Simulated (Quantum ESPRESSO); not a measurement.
## Energy of CrB$_{4}$ along an even scaling of the cell

System: CrB$_{4}$ (Immm, 5 atoms in the cell).
Method: Kohn-Sham DFT of a periodic cell, PBEsol, GBRV 1.5 PBEsol, spin-polarised (Quantum ESPRESSO 7.5).

The 7 runs differ only in the geometry, by an even scaling of the cell at fixed fractional positions. The structure derives from an entry of the Crystallography Open Database.

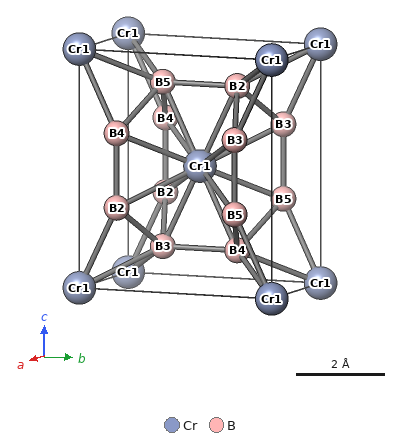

Figure 1. The structure of run 4 (ball-and-stick view of the cell 2 times as large as that of the calculation, set on its symmetry axes, seen slightly off an axis; atoms are numbered from 1 in the order of the input). An atom can appear more than once, as a periodic image.

**Input of run 4**
```
&CONTROL
  calculation = 'scf'
  prefix = 'pwscf'
  outdir = './tmp'
  pseudo_dir = './pseudo'
  tprnfor = .true.
  tstress = .true.
  disk_io = 'nowf'
/
&SYSTEM
  ibrav = 0
  nat = 5
  ntyp = 2
  ecutwfc = 45
  ecutrho = 360
  nbnd = 23
  occupations = 'smearing'
  smearing = 'fd'
  degauss = 0.00367493
  nspin = 2
  starting_magnetization(1) = 0.2143
  starting_magnetization(2) = 0
/
&ELECTRONS
  conv_thr = 1d-09
  electron_maxstep = 120
  mixing_beta = 0.3
/
ATOMIC_SPECIES
Cr    51.9961 cr_pbesol_v1.5.uspp.F.UPF
B     10.8100 b_pbesol_v1.4.uspp.F.UPF
CELL_PARAMETERS angstrom
  -1.4358500000    2.3741000000    2.7428000000
   1.4358500000   -2.3741000000    2.7428000000
   1.4358500000    2.3741000000   -2.7428000000
ATOMIC_POSITIONS crystal
Cr     0.0000000000    0.0000000000    0.0000000000
B      0.5374000000    0.3441000000    0.1933000000
B      0.4626000000    0.6559000000    0.8067000000
B      0.8492000000    0.6559000000    0.1933000000
B      0.1508000000    0.3441000000    0.8067000000
K_POINTS automatic
11 11 11 0 0 0
```

Command:
```bash
OMP_NUM_THREADS=1 mpirun -n 2 pw.x -nk 2 -in pw.in > pw.out
```

Lattice vectors (Å) and fractional positions of run 4:
```
  -1.435850    2.374100    2.742800
   1.435850   -2.374100    2.742800
   1.435850    2.374100   -2.742800
Cr  0.000000  0.000000  0.000000
B   0.537400  0.344100  0.193300
B   0.462600  0.655900  0.806700
B   0.849200  0.655900  0.193300
B   0.150800  0.344100  0.806700
```

Run 6 differs from it as follows:
```diff
-  -1.4358500000    2.3741000000    2.7428000000
-   1.4358500000   -2.3741000000    2.7428000000
-   1.4358500000    2.3741000000   -2.7428000000
+  -1.4547449300    2.4053417406    2.7788936128
+   1.4547449300   -2.4053417406    2.7788936128
+   1.4547449300    2.4053417406   -2.7788936128
```

**Results, with one run withheld**

| run | volume per atom (Å³) | free energy per atom, from the lowest run given (meV) | pressure (GPa) |
| --- | --- | --- | --- |
| 1 | 7.031 | 9.36 | 11.70 |
| 2 | 7.181 | 1.62 | 4.81 |
| 3 | 7.330 | 0.00 | −1.43 |
| 4 | 7.480 | 3.93 | −7.09 |
| 5 | 7.629 | 12.90 | −12.22 |
| 6 | 7.779 | ? | ? |
| 7 | 7.929 | 44.12 | −21.09 |

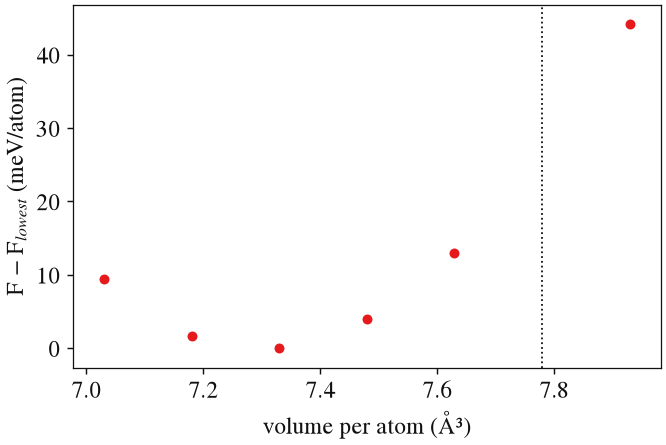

Figure 2. Free energy per atom of the runs given; the dotted line marks run 6.

Estimate the energy of run 6 from the others.

A cubic polynomial in V^(−2/3) (the Birch–Murnaghan form), fitted to the 6 runs given, misses them by at most 0.02 meV per atom. With x = V^(−2/3) − 0.26286 Å⁻², it reads F = 1.743 − 1272 x + 2.1535e+05 x² − 53282 x³ (meV per atom). At run 6 it gives 26.43 meV per atom, and the run itself gives 26.44. The slope of the fit gives a pressure −dF/dV of −16.76 GPa there, and the run prints −16.87 GPa. The two needn't agree exactly: the fit is approximate, and the printed stress is taken on a finite basis. The fit has its minimum at 7.297 Å³ per atom, where V d²F/dV² gives 296 GPa. Cell shape and fractional positions are held, so this is the stiffness under even scaling; the relaxed bulk modulus wasn't computed.

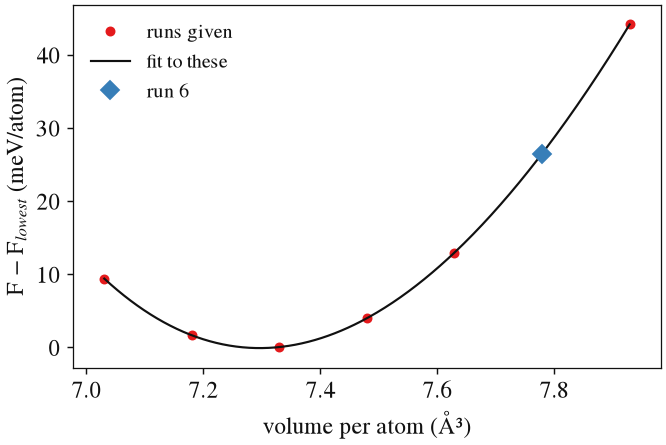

Figure 3. The fit and the withheld run.

**Some lines of the output (run 6)**
```
[...]
     total energy              =    -200.93335370 Ry
     total energy              =    -200.93342500 Ry
     total energy              =    -200.93545754 Ry
     total energy              =    -200.93568847 Ry
     total energy              =    -200.93578905 Ry
     total energy              =    -200.93581333 Ry
     total energy              =    -200.93581387 Ry
     total energy              =    -200.93581435 Ry
     total energy              =    -200.93581438 Ry
     the Fermi energy is    12.9052 ev
!    total energy              =    -200.93581439 Ry
     The total energy is F=E-TS. E is the sum of the following terms:
     Computing stress (Cartesian axis) and pressure
          total   stress  (Ry/bohr**3)                   (kbar)     P=     -168.73
```

Notes on the run: negative rho.

Cost: 7 timed runs behind this (PBEsol single point; inputs of 5 atoms) took 99 s to 2.8 min of wall time each (median 1.7 min), on 2 MPI ranks of Arm Neoverse V2. The hosts were shared, so the times are rough.
